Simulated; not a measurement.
# GeHBr (triplet): PBE, r2SCAN, PBE0, B3LYP, CAM-B3LYP, wB97M-V over vertical spin and charge gaps, cc-pVDZ, part 2 of 3

Gaussian basis; cc-pVDZ, all electrons in the functionals.

## Step 13: PBE0, charge 0, singlet

in.yaml

```yaml
crystal:
  periodic: [false, false, false]
  atoms:
    - {symbol: Ge, position_ang: [0.000000, -0.482260, 0.527082]}
    - {symbol: Br, position_ang: [0.000000, -0.416051, -1.771802]}
    - {symbol: H, position_ang: [0.000000, 0.898312, 1.244719]}
basis:
  gaussian: {orbitals: cc-pVDZ}
magnetization: {spin_polarized: true, initial_magnetization: 0}
hamiltonian: {xc: {name: PBE0}}
output: {orbitals: {seedname: orbitals}}
```

Launch:

```
$ dft run in.yaml --threads 1 --pin off --events-out ev --progress --plain --max-ram 4096MiB --backend cpu
```

Log, shortened:

```text
Functional definition: PBE0
  name "PBE0"
  cite "Adamo & Barone, J. Chem. Phys. 110, 6158 (1999) doi:10.1063/1.478522"
  cite "Perdew, Burke & Ernzerhof, Phys. Rev. Lett. 77, 3865 (1996) doi:10.1103/PhysRevLett.77.3865"
  parent pbe
[...]
686 factors; integrals over basis functions are off by at most 1.2e-3 eV
[...]
mean field -126563.94511263 eV, -4651.1391947661 hartree, gradient 2.1e-5 eV, S^2 0.000000; 1 other end points of the search recorded, 0 dependent functions left out
reference -126563.94513204 eV, -4651.1391954793 hartree; 34, 34 occupied and 25, 25 virtual orbitals, 686 factors
Total energy: -126563.94513204 eV, -4651.1391954793 hartree
```

It took 2.7 s on 1 thread of AMD EPYC 7R13, shared host.

From the report: ⟨S²⟩ of the determinant 0.000 (pure singlet: 0.00).

From charge 0, triplet: -114.1 kJ/mol.

The fields below are evaluated on a grid from the run's orbitals.

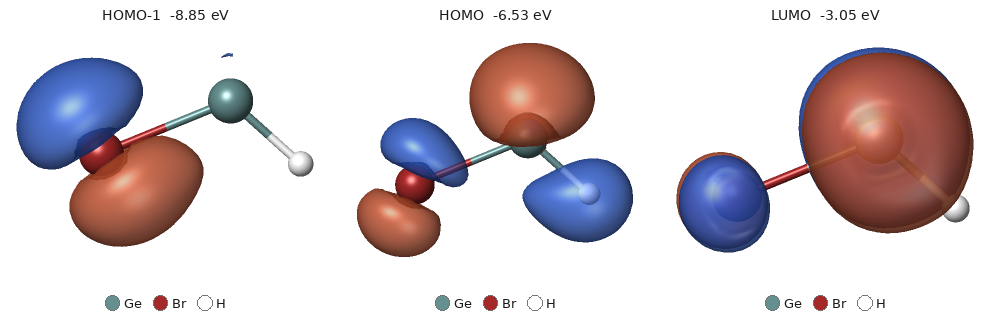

PBE0/cc-pVDZ orbitals (alpha spin) near the gap, drawn at the value that encloses 70 % of each; the two colours are the two signs.

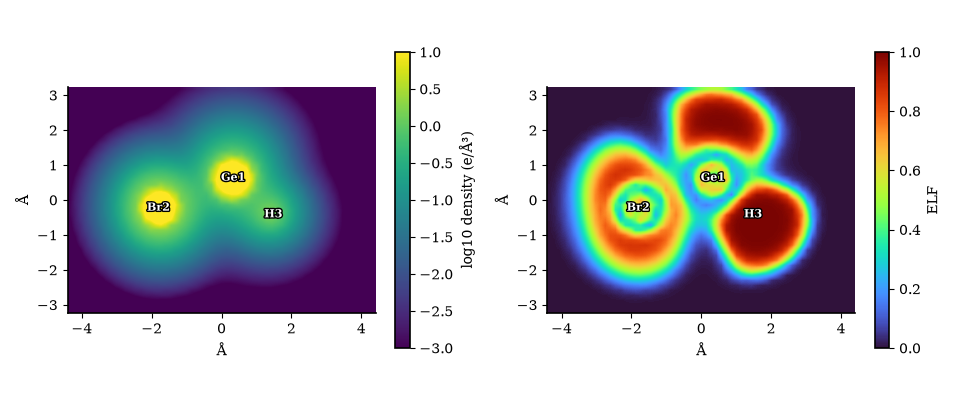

Density (left) and ELF (right) in a plane through or near 3 of the atoms.

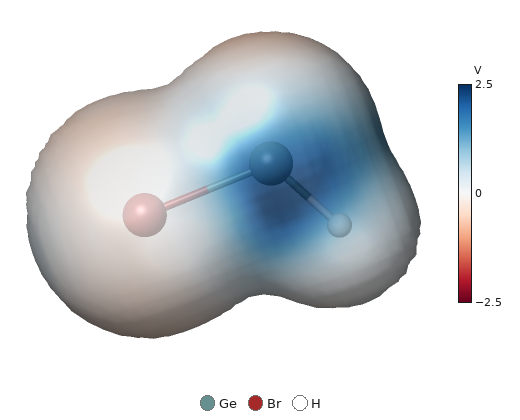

The potential that a unit positive charge feels on the 0.002 e/bohr³ surface, from -0.49 to 2.50 V.

## Step 14: PBE0, charge 0, quintet

Edit in.yaml of step 13 so:

```diff
@@ -8,4 +8,4 @@
   gaussian: {orbitals: cc-pVDZ}
-magnetization: {spin_polarized: true, initial_magnetization: 0}
+magnetization: {spin_polarized: true, initial_magnetization: 4}
 hamiltonian: {xc: {name: PBE0}}
-output: {orbitals: {seedname: orbitals}}
+output: {forces: true, orbitals: {seedname: orbitals}}
```

The command is unchanged.

Log:

```text
Functional definition: PBE0
  name "PBE0"
  cite "Adamo & Barone, J. Chem. Phys. 110, 6158 (1999) doi:10.1063/1.478522"
  cite "Perdew, Burke & Ernzerhof, Phys. Rev. Lett. 77, 3865 (1996) doi:10.1103/PhysRevLett.77.3865"
  parent pbe
  parameter a = 0.25
  parameter kappa = 0.804
  parameter beta = 0.06672455060314922
  exchange = (1 - a)*pbe_x(kappa = kappa, mu = beta*pi^2/3) + a*exact_x
  correlation = pbe_c(beta = beta)
686 factors; integrals over basis functions are off by at most 1.2e-3 eV
mean field evaluation 1: about -126555.1677 eV, gradient 1.1e1 eV
mean field evaluation 2: about -126551.6291 eV, gradient 2.3e1 eV
mean field evaluation 4: about -126556.5092 eV, gradient 6.6e-1 eV
mean field evaluation 8: about -126556.5260 eV, gradient 8.5e-2 eV
mean field evaluation 16: about -126556.5263 eV, gradient 9.8e-4 eV
mean field evaluation 32: about -126556.5099 eV, gradient 5.5e-2 eV
mean field -126556.52630109 eV, -4650.8665584705 hartree, gradient 4.6e-8 eV, S^2 6.003800; 3 other end points of the search recorded, 0 dependent functions left out
the calculation of the forces begins
reference -126556.52632266 eV, -4650.8665592631 hartree; 36, 32 occupied and 23, 27 virtual orbitals, 686 factors
Total energy: -126556.52632266 eV, -4650.8665592631 hartree
Atom 0 at     0.000000    -0.482260     0.527082 Å, force     0.000000     0.325377     5.627861 eV/Å
Atom 1 at     0.000000    -0.416051    -1.771802 Å, force    -0.000000    -0.367325    -6.576728 eV/Å
Atom 2 at     0.000000     0.898312     1.244719 Å, force    -0.000000     0.041948     0.948867 eV/Å
Dipole moment:    -0.000000    -0.037414    -0.583167 e Å
```

Run time: 7.5 s. Hardware: 1 thread of AMD EPYC 7R13, shared host.

From the report: ⟨S²⟩ of the determinant 6.004 (pure quintet: 6.00).

From charge 0, triplet: +601.7 kJ/mol.

## Step 15: PBE0, charge 1, doublet

Edit in.yaml of step 14 so:

```diff
@@ -8,3 +8,4 @@
   gaussian: {orbitals: cc-pVDZ}
-magnetization: {spin_polarized: true, initial_magnetization: 4}
+total_charge: 1
+magnetization: {spin_polarized: true, initial_magnetization: 1}
 hamiltonian: {xc: {name: PBE0}}
```

Launched as before.

Log:

```text
Functional definition: PBE0
  name "PBE0"
  cite "Adamo & Barone, J. Chem. Phys. 110, 6158 (1999) doi:10.1063/1.478522"
  cite "Perdew, Burke & Ernzerhof, Phys. Rev. Lett. 77, 3865 (1996) doi:10.1103/PhysRevLett.77.3865"
  parent pbe
  parameter a = 0.25
  parameter kappa = 0.804
  parameter beta = 0.06672455060314922
  exchange = (1 - a)*pbe_x(kappa = kappa, mu = beta*pi^2/3) + a*exact_x
  correlation = pbe_c(beta = beta)
686 factors; integrals over basis functions are off by at most 1.2e-3 eV
mean field evaluation 1: about -126552.1641 eV, gradient 2.0e1 eV
mean field evaluation 2: about -126526.9641 eV, gradient 6.1e1 eV
mean field evaluation 4: about -126555.0962 eV, gradient 1.9e0 eV
mean field evaluation 8: about -126555.1335 eV, gradient 8.2e-2 eV
mean field evaluation 16: about -126555.1337 eV, gradient 2.3e-4 eV
mean field -126555.13370110 eV, -4650.8153813647 hartree, gradient 6.7e-5 eV, S^2 0.756894; 0 other end points of the search recorded, 0 dependent functions left out
the calculation of the forces begins
reference -126555.13372145 eV, -4650.8153821125 hartree; 34, 33 occupied and 25, 26 virtual orbitals, 686 factors
Total energy: -126555.13372145 eV, -4650.8153821125 hartree
Atom 0 at     0.000000    -0.482260     0.527082 Å, force    -0.000000    -0.390222    -1.408312 eV/Å
Atom 1 at     0.000000    -0.416051    -1.771802 Å, force     0.000000     0.000173     1.266591 eV/Å
Atom 2 at     0.000000     0.898312     1.244719 Å, force    -0.000000     0.390049     0.141721 eV/Å
Dipole moment:    -0.000000     0.093059     0.858260 e Å
```

Run time: 3 s. Hardware: 1 thread of AMD EPYC 7R13, shared host.

From the report: ⟨S²⟩ of the determinant 0.757 (pure doublet: 0.75).

From charge 0, triplet: +736.0 kJ/mol.

Orbitals, density, ELF and potential are computed afterwards from the orbital file.

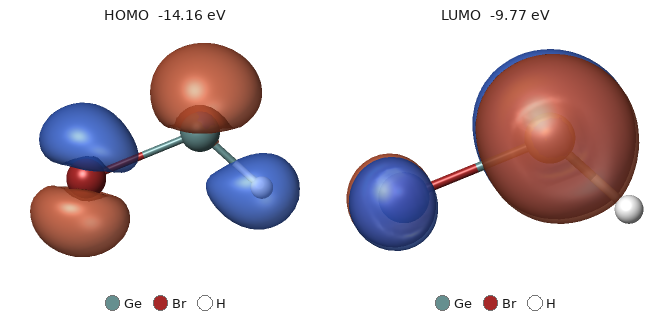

Frontier orbitals at PBE0/cc-pVDZ (alpha spin); each surface holds 70 % of the orbital's density, blue and red mark the sign.

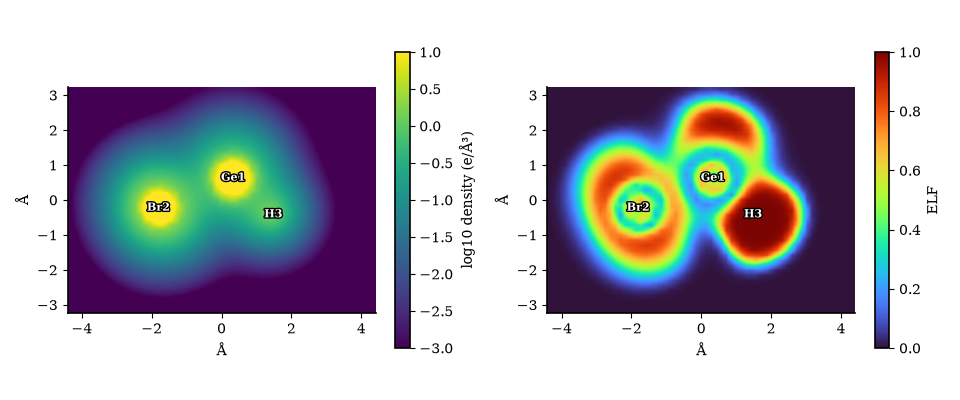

Density (left) and ELF (right) in a plane through or near 3 of the atoms.

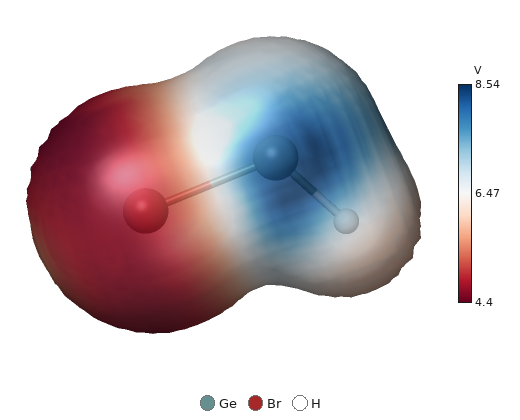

Electrostatic potential on the surface of density 0.002 e/bohr³; red is low, blue high. It runs from 4.40 V near Br2 to 8.54 V near Ge1.

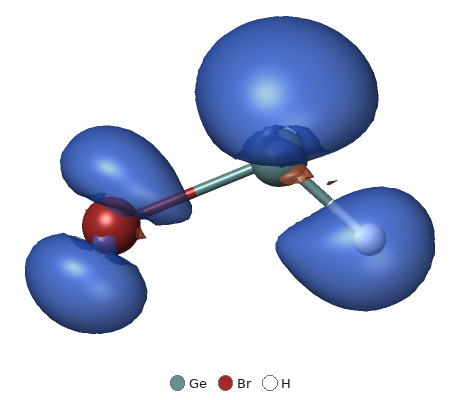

Spin density at ±0.02 e/Å³ (alpha excess blue, beta excess red).

## Step 16: PBE0, charge 1, quartet

Edit in.yaml of step 15 so:

```diff
@@ -9,3 +9,3 @@
 total_charge: 1
-magnetization: {spin_polarized: true, initial_magnetization: 1}
+magnetization: {spin_polarized: true, initial_magnetization: 3}
 hamiltonian: {xc: {name: PBE0}}
```

Same command.

Log:

```text
Functional definition: PBE0
  name "PBE0"
  cite "Adamo & Barone, J. Chem. Phys. 110, 6158 (1999) doi:10.1063/1.478522"
  cite "Perdew, Burke & Ernzerhof, Phys. Rev. Lett. 77, 3865 (1996) doi:10.1103/PhysRevLett.77.3865"
  parent pbe
  parameter a = 0.25
  parameter kappa = 0.804
  parameter beta = 0.06672455060314922
  exchange = (1 - a)*pbe_x(kappa = kappa, mu = beta*pi^2/3) + a*exact_x
  correlation = pbe_c(beta = beta)
686 factors; integrals over basis functions are off by at most 1.2e-3 eV
mean field evaluation 1: about -126551.0507 eV, gradient 7.4e0 eV
mean field evaluation 2: about -126551.3826 eV, gradient 4.2e0 eV
mean field evaluation 4: about -126551.4855 eV, gradient 6.2e-1 eV
mean field evaluation 8: about -126551.5029 eV, gradient 6.0e-2 eV
mean field evaluation 16: about -126551.5032 eV, gradient 6.5e-4 eV
mean field evaluation 32: about -126551.5583 eV, gradient 9.6e-2 eV
mean field -126551.55863373 eV, -4650.6840000623 hartree, gradient 3.3e-8 eV, S^2 3.755110; 3 other end points of the search recorded, 0 dependent functions left out
the calculation of the forces begins
reference -126551.55865650 eV, -4650.6840008992 hartree; 35, 32 occupied and 24, 27 virtual orbitals, 686 factors
Total energy: -126551.55865650 eV, -4650.6840008992 hartree
Atom 0 at     0.000000    -0.482260     0.527082 Å, force     0.000000    -0.343044     2.899346 eV/Å
Atom 1 at     0.000000    -0.416051    -1.771802 Å, force    -0.000000     0.173933    -2.833513 eV/Å
Atom 2 at     0.000000     0.898312     1.244719 Å, force     0.000000     0.169111    -0.065834 eV/Å
Dipole moment:    -0.000000     0.082342     0.011789 e Å
```

Run time: 9.5 s. Hardware: 1 thread of AMD EPYC 7R13, shared host.

From the report: ⟨S²⟩ of the determinant 3.755 (pure quartet: 3.75).

From charge 0, triplet: +1081.0 kJ/mol.

## Step 17: B3LYP, charge 0, triplet

in.yaml

```yaml
crystal:
  periodic: [false, false, false]
  atoms:
    - {symbol: Ge, position_ang: [0.000000, -0.482260, 0.527082]}
    - {symbol: Br, position_ang: [0.000000, -0.416051, -1.771802]}
    - {symbol: H, position_ang: [0.000000, 0.898312, 1.244719]}
basis:
  gaussian: {orbitals: cc-pVDZ}
magnetization: {spin_polarized: true, initial_magnetization: 2}
hamiltonian: {xc: {name: B3LYP}}
```

Launched as before.

Log, shortened:

```text
Functional definition: B3LYP
  name "B3LYP"
  cite "Stephens, Devlin, Chabalowski & Frisch, J. Phys. Chem. 98, 11623 (1994) doi:10.1021/j100096a001"
  cite "Becke, Phys. Rev. A 38, 3098 (1988) doi:10.1103/PhysRevA.38.3098"
  cite "Lee, Yang & Parr, Phys. Rev. B 37, 785 (1988) doi:10.1103/PhysRevB.37.785"
  cite "Vosko, Wilk & Nusair, Can. J. Phys. 58, 1200 (1980) doi:10.1139/p80-159"
[...]
686 factors; integrals over basis functions are off by at most 1.2e-3 eV
[...]
mean field -126579.95427392 eV, -4651.7275205921 hartree, gradient 5.7e-5 eV, S^2 2.003274; 0 other end points of the search recorded, 0 dependent functions left out
reference -126579.95446798 eV, -4651.7275277234 hartree; 35, 33 occupied and 24, 26 virtual orbitals, 686 factors
Total energy: -126579.95446798 eV, -4651.7275277234 hartree
```

Run time: 2.4 s. Hardware: 1 thread of AMD EPYC 7R13, shared host.

From the report: ⟨S²⟩ of the determinant 2.003 (pure triplet: 2.00).

## Step 18: B3LYP, charge 0, singlet

Edit in.yaml of step 17 so:

```diff
@@ -8,3 +8,3 @@
   gaussian: {orbitals: cc-pVDZ}
-magnetization: {spin_polarized: true, initial_magnetization: 2}
+magnetization: {spin_polarized: true, initial_magnetization: 0}
 hamiltonian: {xc: {name: B3LYP}}
```

Same command.

Log, shortened:

```text
Functional definition: B3LYP
  name "B3LYP"
  cite "Stephens, Devlin, Chabalowski & Frisch, J. Phys. Chem. 98, 11623 (1994) doi:10.1021/j100096a001"
  cite "Becke, Phys. Rev. A 38, 3098 (1988) doi:10.1103/PhysRevA.38.3098"
  cite "Lee, Yang & Parr, Phys. Rev. B 37, 785 (1988) doi:10.1103/PhysRevB.37.785"
  cite "Vosko, Wilk & Nusair, Can. J. Phys. 58, 1200 (1980) doi:10.1139/p80-159"
[...]
686 factors; integrals over basis functions are off by at most 1.2e-3 eV
[...]
mean field -126581.33086040 eV, -4651.7781092121 hartree, gradient 1.6e-5 eV, S^2 0.000000; 1 other end points of the search recorded, 0 dependent functions left out
reference -126581.33104966 eV, -4651.7781161670 hartree; 34, 34 occupied and 25, 25 virtual orbitals, 686 factors
Total energy: -126581.33104966 eV, -4651.7781161670 hartree
```

Run time: 2.7 s. Hardware: 1 thread of AMD EPYC 7R13, shared host.

From the report: ⟨S²⟩ of the determinant 0.000 (pure singlet: 0.00).

From charge 0, triplet: -132.8 kJ/mol.

## Step 19: B3LYP, charge 0, quintet

Edit in.yaml of step 18 so:

```diff
@@ -8,3 +8,3 @@
   gaussian: {orbitals: cc-pVDZ}
-magnetization: {spin_polarized: true, initial_magnetization: 0}
+magnetization: {spin_polarized: true, initial_magnetization: 4}
 hamiltonian: {xc: {name: B3LYP}}
```

The command is unchanged.

Log, shortened:

```text
Functional definition: B3LYP
  name "B3LYP"
  cite "Stephens, Devlin, Chabalowski & Frisch, J. Phys. Chem. 98, 11623 (1994) doi:10.1021/j100096a001"
  cite "Becke, Phys. Rev. A 38, 3098 (1988) doi:10.1103/PhysRevA.38.3098"
  cite "Lee, Yang & Parr, Phys. Rev. B 37, 785 (1988) doi:10.1103/PhysRevB.37.785"
  cite "Vosko, Wilk & Nusair, Can. J. Phys. 58, 1200 (1980) doi:10.1139/p80-159"
[...]
686 factors; integrals over basis functions are off by at most 1.2e-3 eV
[...]
mean field -126573.59331422 eV, -4651.4937596345 hartree, gradient 5.0e-6 eV, S^2 6.003392; 3 other end points of the search recorded, 0 dependent functions left out
reference -126573.59350126 eV, -4651.4937665083 hartree; 36, 32 occupied and 23, 27 virtual orbitals, 686 factors
Total energy: -126573.59350126 eV, -4651.4937665083 hartree
```

It took 4.8 s on 1 thread of AMD EPYC 7R13, shared host.

From the report: ⟨S²⟩ of the determinant 6.003 (pure quintet: 6.00).

From charge 0, triplet: +613.7 kJ/mol.

## Step 20: B3LYP, charge 1, doublet

Edit in.yaml of step 19 so:

```diff
@@ -8,3 +8,4 @@
   gaussian: {orbitals: cc-pVDZ}
-magnetization: {spin_polarized: true, initial_magnetization: 4}
+total_charge: 1
+magnetization: {spin_polarized: true, initial_magnetization: 1}
 hamiltonian: {xc: {name: B3LYP}}
```

Launched as before.

Log, shortened:

```text
Functional definition: B3LYP
  name "B3LYP"
  cite "Stephens, Devlin, Chabalowski & Frisch, J. Phys. Chem. 98, 11623 (1994) doi:10.1021/j100096a001"
  cite "Becke, Phys. Rev. A 38, 3098 (1988) doi:10.1103/PhysRevA.38.3098"
  cite "Lee, Yang & Parr, Phys. Rev. B 37, 785 (1988) doi:10.1103/PhysRevB.37.785"
  cite "Vosko, Wilk & Nusair, Can. J. Phys. 58, 1200 (1980) doi:10.1139/p80-159"
[...]
686 factors; integrals over basis functions are off by at most 1.2e-3 eV
[...]
mean field -126572.47123058 eV, -4651.4525238213 hartree, gradient 7.4e-5 eV, S^2 0.755677; 0 other end points of the search recorded, 0 dependent functions left out
reference -126572.47142115 eV, -4651.4525308249 hartree; 34, 33 occupied and 25, 26 virtual orbitals, 686 factors
Total energy: -126572.47142115 eV, -4651.4525308249 hartree
```

It took 2.3 s on 1 thread of AMD EPYC 7R13, shared host.

From the report: ⟨S²⟩ of the determinant 0.756 (pure doublet: 0.75).

From charge 0, triplet: +722.0 kJ/mol.

## Step 21: B3LYP, charge 1, quartet

Edit in.yaml of step 20 so:

```diff
@@ -9,3 +9,3 @@
 total_charge: 1
-magnetization: {spin_polarized: true, initial_magnetization: 1}
+magnetization: {spin_polarized: true, initial_magnetization: 3}
 hamiltonian: {xc: {name: B3LYP}}
```

Same command.

Log, shortened:

```text
Functional definition: B3LYP
  name "B3LYP"
  cite "Stephens, Devlin, Chabalowski & Frisch, J. Phys. Chem. 98, 11623 (1994) doi:10.1021/j100096a001"
  cite "Becke, Phys. Rev. A 38, 3098 (1988) doi:10.1103/PhysRevA.38.3098"
  cite "Lee, Yang & Parr, Phys. Rev. B 37, 785 (1988) doi:10.1103/PhysRevB.37.785"
  cite "Vosko, Wilk & Nusair, Can. J. Phys. 58, 1200 (1980) doi:10.1139/p80-159"
[...]
686 factors; integrals over basis functions are off by at most 1.2e-3 eV
[...]
mean field -126568.71949869 eV, -4651.3146502176 hartree, gradient 2.3e-6 eV, S^2 3.754413; 3 other end points of the search recorded, 0 dependent functions left out
reference -126568.71969751 eV, -4651.3146575239 hartree; 35, 32 occupied and 24, 27 virtual orbitals, 686 factors
Total energy: -126568.71969751 eV, -4651.3146575239 hartree
```

Run time: 8 s. Hardware: 1 thread of AMD EPYC 7R13, shared host.

From the report: ⟨S²⟩ of the determinant 3.754 (pure quartet: 3.75).

From charge 0, triplet: +1084.0 kJ/mol.

## Step 22: CAM-B3LYP, charge 0, triplet

Edit in.yaml of step 21 so:

```diff
@@ -8,4 +8,3 @@
   gaussian: {orbitals: cc-pVDZ}
-total_charge: 1
-magnetization: {spin_polarized: true, initial_magnetization: 3}
-hamiltonian: {xc: {name: B3LYP}}
+magnetization: {spin_polarized: true, initial_magnetization: 2}
+hamiltonian: {xc: {name: CAM-B3LYP}}
```

The command is unchanged.

Log, shortened:

```text
Functional definition: CAM-B3LYP
  name "CAM-B3LYP"
  cite "Yanai, Tew & Handy, Chem. Phys. Lett. 393, 51 (2004) doi:10.1016/j.cplett.2004.06.011"
  cite "Iikura, Tsuneda, Yanai & Hirao, J. Chem. Phys. 115, 3540 (2001) doi:10.1063/1.1383587"
  cite "Becke, Phys. Rev. A 38, 3098 (1988) doi:10.1103/PhysRevA.38.3098"
  cite "Lee, Yang & Parr, Phys. Rev. B 37, 785 (1988) doi:10.1103/PhysRevB.37.785"
[...]
686 factors; integrals over basis functions are off by at most 1.2e-3 eV
160 factors; integrals over basis functions are off by at most 1.1e-5 eV
[...]
mean field -126584.49652361 eV, -4651.8944451893 hartree, gradient 5.3e-5 eV, S^2 2.004979; 0 other end points of the search recorded, 0 dependent functions left out
reference -126584.49661751 eV, -4651.8944486401 hartree; 35, 33 occupied and 24, 26 virtual orbitals, 686 factors
Total energy: -126584.49661751 eV, -4651.8944486401 hartree
```

It took 2.9 s on 1 thread of AMD EPYC 7R13, shared host.

From the report: ⟨S²⟩ of the determinant 2.005 (pure triplet: 2.00).

## Step 23: CAM-B3LYP, charge 1, quartet

Edit in.yaml of step 22 so:

```diff
@@ -8,3 +8,4 @@
   gaussian: {orbitals: cc-pVDZ}
-magnetization: {spin_polarized: true, initial_magnetization: 2}
+total_charge: 1
+magnetization: {spin_polarized: true, initial_magnetization: 3}
 hamiltonian: {xc: {name: CAM-B3LYP}}
```

Same command.

Log, shortened:

```text
Functional definition: CAM-B3LYP
  name "CAM-B3LYP"
  cite "Yanai, Tew & Handy, Chem. Phys. Lett. 393, 51 (2004) doi:10.1016/j.cplett.2004.06.011"
  cite "Iikura, Tsuneda, Yanai & Hirao, J. Chem. Phys. 115, 3540 (2001) doi:10.1063/1.1383587"
  cite "Becke, Phys. Rev. A 38, 3098 (1988) doi:10.1103/PhysRevA.38.3098"
  cite "Lee, Yang & Parr, Phys. Rev. B 37, 785 (1988) doi:10.1103/PhysRevB.37.785"
[...]
686 factors; integrals over basis functions are off by at most 1.2e-3 eV
160 factors; integrals over basis functions are off by at most 1.1e-5 eV
[...]
mean field -126573.30781298 eV, -4651.4832676575 hartree, gradient 3.5e-6 eV, S^2 3.756050; 3 other end points of the search recorded, 0 dependent functions left out
reference -126573.30790889 eV, -4651.4832711822 hartree; 35, 32 occupied and 24, 27 virtual orbitals, 686 factors
Total energy: -126573.30790889 eV, -4651.4832711822 hartree
```

It took 8.5 s on 1 thread of AMD EPYC 7R13, shared host.

From the report: ⟨S²⟩ of the determinant 3.756 (pure quartet: 3.75).

From charge 0, triplet: +1079.5 kJ/mol.

## Step 24: wB97M-V, charge 0, triplet

Edit in.yaml of step 23 so:

```diff
@@ -8,4 +8,4 @@
   gaussian: {orbitals: cc-pVDZ}
-total_charge: 1
-magnetization: {spin_polarized: true, initial_magnetization: 3}
-hamiltonian: {xc: {name: CAM-B3LYP}}
+magnetization: {spin_polarized: true, initial_magnetization: 2}
+hamiltonian: {xc: {name: wB97M-V}}
+output: {forces: true, orbitals: {seedname: orbitals}}
```

Launched as before.

Log:

```text
Functional definition: wB97M-V
  name "wB97M-V"
  cite "Mardirossian & Head-Gordon, J. Chem. Phys. 144, 214110 (2016) doi:10.1063/1.4952647"
  cite "Becke, J. Chem. Phys. 107, 8554 (1997) doi:10.1063/1.475007"
  cite "Vydrov & Van Voorhis, J. Chem. Phys. 133, 244103 (2010) doi:10.1063/1.3521275"
  # Of w^i u^j: cxij and so on, Table III.
  parameter omega = 0.3/bohr
  parameter cx = 0.15
  parameter cx01 = 1.007
  parameter cx10 = 0.259
  parameter css00 = 0.443
  parameter css04 = -1.437
  parameter css10 = -4.535
  parameter css20 = -3.390
  parameter css43 = 4.278
  parameter cos00 = 1.000
  parameter cos10 = 1.358
  parameter cos20 = 2.924
  parameter cos21 = -8.812
  parameter cos60 = -1.390
  parameter cos61 = 9.142
  parameter b = 6.0
  parameter c = 0.01
  gx(w, u) = 1 - cx + cx01*u + cx10*w
  gss(w, u) = css00 + css04*u^4 + css10*w + css20*w^2 + css43*w^4*u^3
  gos(w, u) = cos00 + cos10*w + (cos20 + cos21*u)*w^2 + (cos60 + cos61*u)*w^6
  exchange = spin_sum(e_x_unif_sr(omega)*gx(b97_w, b97_u_x)) + cx*exact_x_sr(omega) + exact_x_lr(omega)
  correlation = spin_sum(e_c_pw_mod_same_spin*gss(b97_w, b97_u_same))
      + integral(e_c_pw_mod_opposite_spin*gos(b97_w_opposite, b97_u_opposite)) + vv10(b, c)
686 factors; integrals over basis functions are off by at most 1.2e-3 eV
148 factors; integrals over basis functions are off by at most 5.2e-6 eV
mean field evaluation 1: about -126570.4043 eV, gradient 6.1e0 eV
mean field evaluation 2: about -126570.6704 eV, gradient 3.8e0 eV
mean field evaluation 4: about -126570.7856 eV, gradient 3.3e-1 eV
mean field evaluation 8: about -126570.7950 eV, gradient 5.4e-2 eV
mean field evaluation 16: about -126570.7951 eV, gradient 1.4e-4 eV
mean field -126570.79512620 eV, -4651.3909281216 hartree, gradient 4.6e-5 eV, S^2 2.003840; 0 other end points of the search recorded, 0 dependent functions left out
the calculation of the forces begins
reference -126570.79515554 eV, -4651.3909291996 hartree; 35, 33 occupied and 24, 26 virtual orbitals, 686 factors
Total energy: -126570.79515554 eV, -4651.3909291996 hartree
Atom 0 at     0.000000    -0.482260     0.527082 Å, force     0.000000    -0.004361     0.164397 eV/Å
Atom 1 at     0.000000    -0.416051    -1.771802 Å, force     0.000000     0.012578    -0.146199 eV/Å
Atom 2 at     0.000000     0.898312     1.244719 Å, force    -0.000000    -0.008217    -0.018198 eV/Å
Dipole moment:    -0.000000     0.017263     0.298031 e Å
```

Wall time 11 s (1 thread of AMD EPYC 7R13, shared host); peak memory 0.31 GiB.

From the report: ⟨S²⟩ of the determinant 2.004 (pure triplet: 2.00).

[end of part 2 of 3]
